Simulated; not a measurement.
# How the atoms of Zn₂SeS vibrate

Zn₂SeS, tetragonal, space group P4̄m2 (No. 115), with a = 3.861 Å and c = 5.460 Å. Drawn are three of the zone-centre modes. The arrows give direction and relative size of each atom's displacement. Modes computed with PBEsol+D4 by linear response (a plane-wave cutoff of 420 eV and 8 × 8 × 6 k-points), at the computed lattice constants.

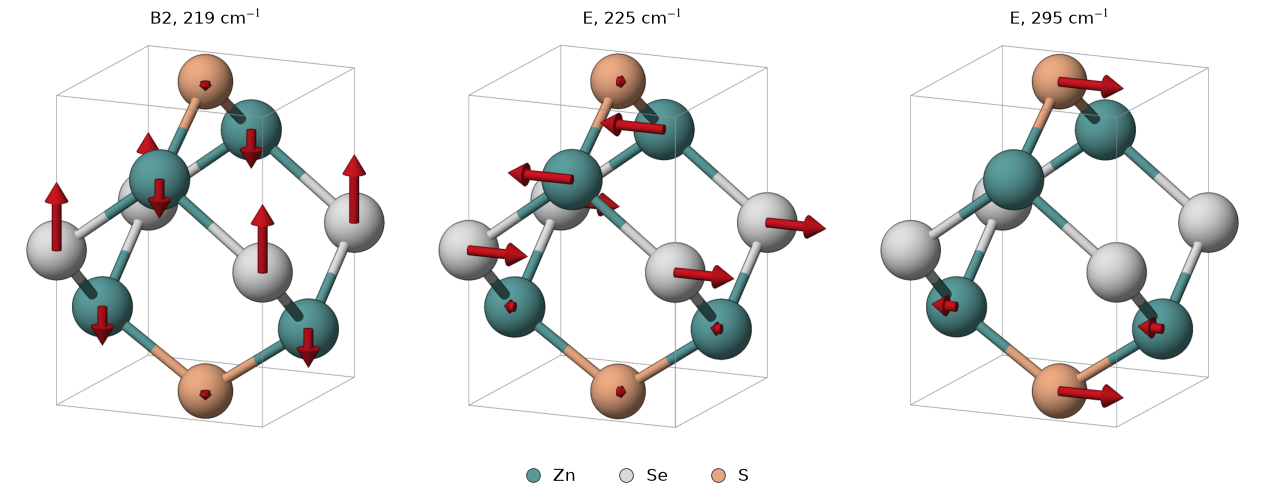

- The B2 mode at 219 cm⁻¹: Se has 65 % of the kinetic energy. It absorbs infrared light.
- The E mode at 225 cm⁻¹ is twofold, so the motion can also point elsewhere; in it Zn has 50 % of the kinetic energy. It absorbs infrared light.
- The E mode at 295 cm⁻¹ is twofold, so the motion can also point elsewhere; in it S has 75 % of the kinetic energy.
- For polar vibrations these are the transverse frequencies; the longitudinal partner, which the crystal's own electric field lifts, lies higher.

The structure is taken as given: this run doesn't tell whether it is the form that the compound takes at room conditions.

The run (DFPT phonons, PBEsol+D4, Zn2SeS, 4 atoms, k-mesh 8×8×6, cutoff 420 eV) took 1.9 min on 2 threads of AMD EPYC 9R45 (Zen 5), shared host.
